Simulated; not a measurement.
# WCl₂O (singlet): relaxing a cheap start

Where does this start of WCl₂O (singlet) end when it is relaxed?

Computed with an electronic-structure code, Gaussian basis. Level: RKS PBE0/def2-TZVP.

## 1. The system as given

4 atoms, charge 0, spin multiplicity 1.

Atoms are counted from 1 here; the program's logs count them from 0.

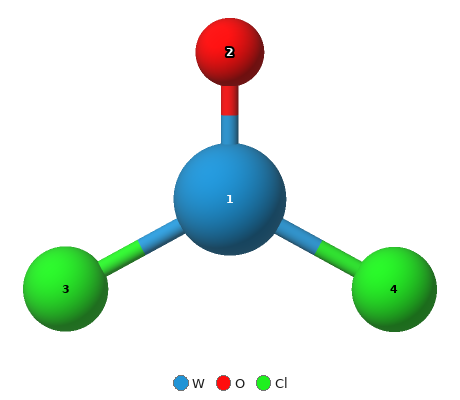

Start geometry, drawn with tungsten blue, oxygen red, chlorine green; atoms are numbered from 1 in the order of the file.

Coordinates:

| atom | x (Å) | y (Å) | z (Å) |
| --- | --- | --- | --- |
| W1 | 0.1698 | 0.0010 | -0.0073 |
| O2 | 1.8459 | 0.0112 | -0.0791 |
| Cl3 | -0.8682 | 1.8657 | 0.0347 |
| Cl4 | -0.8452 | -1.8761 | 0.0387 |

The start was built by rule and, where that kept it together, relaxed with GFN2-xTB. Sticks and bond lists go by distance. No spin-orbit coupling is included. Elements past krypton take def2 core potentials.

## 2. Relaxation

in.yaml

```yaml
crystal:
  periodic: [false, false, false]
  atoms:
    - {symbol: W, position_ang: [0.169788, 0.001035, -0.007272]}
    - {symbol: O, position_ang: [1.845866, 0.011250, -0.079062]}
    - {symbol: Cl, position_ang: [-0.868210, 1.865696, 0.034657]}
    - {symbol: Cl, position_ang: [-0.845229, -1.876139, 0.038733]}
basis:
  gaussian: {orbitals: def2-TZVP}
hamiltonian: {xc: pbe0}
relax: {f_tol: 0.004, max_steps: 80}
```

Run with:

```console
> dft run in.yaml --threads 1 --pin off --events-out ev --progress --plain --max-ram 2176MiB
```

Log:

```text
Functional definition: PBE0
  name "PBE0"
  cite "Adamo & Barone, J. Chem. Phys. 110, 6158 (1999) doi:10.1063/1.478522"
  cite "Perdew, Burke & Ernzerhof, Phys. Rev. Lett. 77, 3865 (1996) doi:10.1103/PhysRevLett.77.3865"
  parent pbe
  parameter a = 0.25
  parameter kappa = 0.804
  parameter beta = 0.06672455060314922
  exchange = (1 - a)*pbe_x(kappa = kappa, mu = beta*pi^2/3) + a*exact_x
  correlation = pbe_c(beta = beta)
1087 factors; their error is unknown
mean field evaluation 1: about -28905.2053 eV, gradient 6.3e1 eV
mean field evaluation 2: about -28801.2133 eV, gradient 2.2e2 eV
mean field evaluation 4: about -28911.7187 eV, gradient 1.3e1 eV
mean field evaluation 8: about -28912.1511 eV, gradient 1.3e-1 eV
mean field evaluation 16: about -28912.2421 eV, gradient 2.3e-4 eV
mean field -28912.24205274 eV, -1062.5052980167 hartree, gradient 2.1e-5 eV, S^2 0.000000; 0 other end points of the search recorded, 0 dependent functions left out
the calculation of the forces begins
reference -28912.24208647 eV, -1062.5052992563 hartree; 28, 28 occupied and 117, 117 virtual orbitals, 1087 factors
relax step   1: F+E_penalty+E_count = -28912.24205274 eV  Δ(F+E_penalty+E_count) = +0.000e0 eV  max|allowed force component| = 2.105e0 eV/Å  Δτ_max = 0.0000 Å  (35 SCF iters, accepted)
these checks for a lower state are left out or cut short: starts, cluster_reference, orbital_swaps, neighbouring_geometries, increment
1087 factors; their error is unknown
mean field -28912.44966966 eV, -1062.5129277976 hartree, gradient 2.3e-5 eV, S^2 0.000000; 0 other end points of the search recorded, 0 dependent functions left out
the calculation of the forces begins
reference -28912.44970283 eV, -1062.5129290166 hartree; 28, 28 occupied and 117, 117 virtual orbitals, 1087 factors
relax step   2: F+E_penalty+E_count = -28912.44966966 eV  Δ(F+E_penalty+E_count) = -2.076e-1 eV  max|allowed force component| = 7.212e-1 eV/Å  Δτ_max = 0.1600 Å  (40 SCF iters, accepted)
these checks for a lower state are left out or cut short: starts, cluster_reference, orbital_swaps, neighbouring_geometries, increment
1087 factors; their error is unknown
mean field evaluation 32: about -28912.3883 eV, gradient 1.4e-3 eV
mean field -28912.47717375 eV, -1062.5139385545 hartree, gradient 1.1e-5 eV, S^2 0.000000; 0 other end points of the search recorded, 0 dependent functions left out
the calculation of the forces begins
reference -28912.47720705 eV, -1062.5139397781 hartree; 28, 28 occupied and 117, 117 virtual orbitals, 1087 factors
relax step   3: F+E_penalty+E_count = -28912.47717375 eV  Δ(F+E_penalty+E_count) = -2.750e-2 eV  max|allowed force component| = 2.184e-1 eV/Å  Δτ_max = 0.0442 Å  (41 SCF iters, accepted)
these checks for a lower state are left out or cut short: starts, cluster_reference, orbital_swaps, neighbouring_geometries, increment
1087 factors; their error is unknown
mean field -28912.47659599 eV, -1062.5139173221 hartree, gradient 1.8e-5 eV, S^2 0.000000; 0 other end points of the search recorded, 0 dependent functions left out
the calculation of the forces begins
reference -28912.47662937 eV, -1062.5139185487 hartree; 28, 28 occupied and 117, 117 virtual orbitals, 1087 factors
relax step   4: F+E_penalty+E_count = -28912.47659599 eV  Δ(F+E_penalty+E_count) = +5.778e-4 eV  max|allowed force component| = 3.888e-1 eV/Å  Δτ_max = 0.0082 Å  (37 SCF iters, rejected (line search))
these checks for a lower state are left out or cut short: starts, cluster_reference, orbital_swaps, neighbouring_geometries, increment
1087 factors; their error is unknown
mean field -28912.47796368 eV, -1062.5139675837 hartree, gradient 1.2e-5 eV, S^2 0.000000; 0 other end points of the search recorded, 0 dependent functions left out
the calculation of the forces begins
reference -28912.47799700 eV, -1062.5139688084 hartree; 28, 28 occupied and 117, 117 virtual orbitals, 1087 factors
relax step   5: F+E_penalty+E_count = -28912.47796368 eV  Δ(F+E_penalty+E_count) = -7.899e-4 eV  max|allowed force component| = 2.261e-2 eV/Å  Δτ_max = 0.0040 Å  (38 SCF iters, accepted)
these checks for a lower state are left out or cut short: starts, cluster_reference, orbital_swaps, neighbouring_geometries, increment
1087 factors; their error is unknown
mean field -28912.47803888 eV, -1062.5139703474 hartree, gradient 1.2e-5 eV, S^2 0.000000; 0 other end points of the search recorded, 0 dependent functions left out
the calculation of the forces begins
reference -28912.47807221 eV, -1062.5139715722 hartree; 28, 28 occupied and 117, 117 virtual orbitals, 1087 factors
relax step   6: F+E_penalty+E_count = -28912.47803888 eV  Δ(F+E_penalty+E_count) = -7.520e-5 eV  max|allowed force component| = 1.184e-3 eV/Å  Δτ_max = 0.0041 Å  (39 SCF iters, accepted)
1087 factors; their error is unknown
mean field evaluation 64: about -28912.4780 eV, gradient 1.3e-5 eV
mean field -28912.47803888 eV, -1062.5139703474 hartree, gradient 1.3e-5 eV, S^2 0.000000; 1 other end points of the search recorded, 0 dependent functions left out
the calculation of the forces begins
reference -28912.47807221 eV, -1062.5139715722 hartree; 28, 28 occupied and 117, 117 virtual orbitals, 1087 factors
Total energy: -28912.47807221 eV, -1062.5139715722 hartree
Atom 0 at     0.105306     0.000642    -0.004510 Å, force     0.000033     0.000000    -0.000001 eV/Å
Atom 1 at     1.771538     0.010797    -0.075878 Å, force    -0.001184    -0.000007     0.000051 eV/Å
Atom 2 at    -0.799834     2.033658     0.031502 Å, force     0.000582    -0.001076    -0.000023 eV/Å
Atom 3 at    -0.774795    -2.043255     0.035943 Å, force     0.000569     0.001083    -0.000026 eV/Å
Dipole moment:    -0.317544    -0.001935     0.013601 e Å
```

Wall time 61 s (1 thread of AMD EPYC 7R43, shared host); peak memory 0.33 GiB.

Along the way:

| step | energy from step 1 (eV) | largest force component (eV/Å) |
| --- | --- | --- |
| 1 | 0.0000 | 2.1047 |
| 2 | -0.2076 | 0.7212 |
| 3 | -0.2351 | 0.2184 |
| 4 | -0.2345 | 0.3888 |
| 5 | -0.2359 | 0.0226 |
| 6 | -0.2360 | 0.0012 |

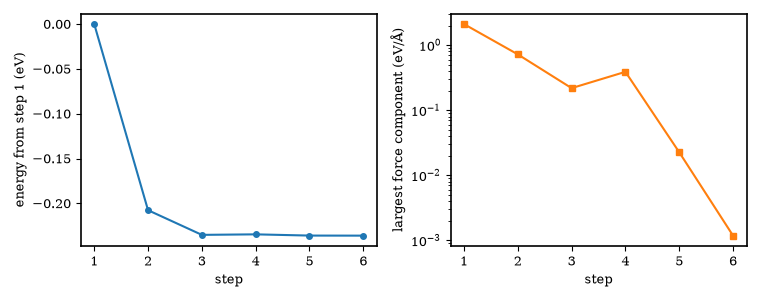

Energy and force, step by step.

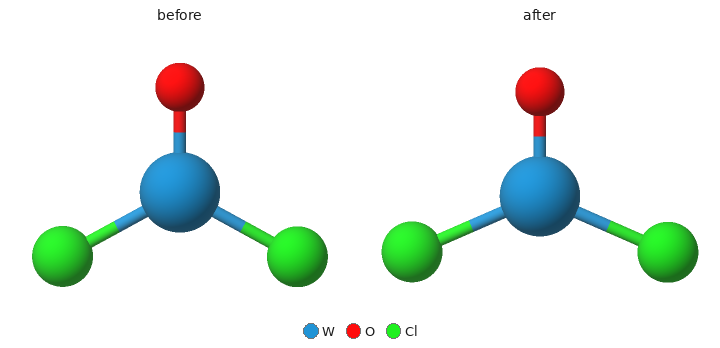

Before and after, at one scale.

Distances of close pairs at the start and the end, largest changes first:

| bond | before (Å) | after (Å) | change (Å) |
| --- | --- | --- | --- |
| W1–Cl4 | 2.135 | 2.226 | +0.091 |
| W1–Cl3 | 2.135 | 2.226 | +0.091 |
| W1–O2 | 1.678 | 1.668 | -0.010 |

Mulliken charges at the end point, from the report:

| atom | value (e) |
| --- | --- |
| W1 | 0.95 |
| O2 | -0.40 |
| Cl3 | -0.28 |
| Cl4 | -0.28 |

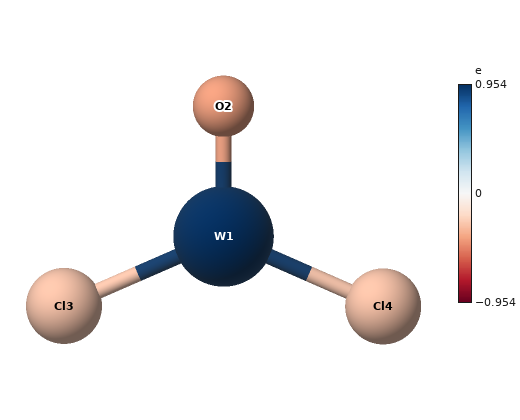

Mulliken charges at the end point, from the report, as colours on the atoms.

At the end: Bond lengths: W1–O2 1.668 Å, W1–Cl3 2.226 Å, W1–Cl4 2.226 Å. Angles: O2–W1–Cl3 113.7°, O2–W1–Cl4 113.7°, Cl3–W1–Cl4 132.7°.

## 3. Summary of results

| quantity | value |
| --- | --- |
| steps | 6 |
| energy gained | 0.236 eV |
| shift from the start (rms) | 0.137 Å |
| total energy | -28912.4781 eV |
| dipole moment | 1.53 D |

What this shows: The bonds of the start are those of the end. W1–Cl4 went from 2.135 to 2.226 Å. No vibrations were run, so this is a stationary point, not a proven minimum, and this spin need not be the ground state's.
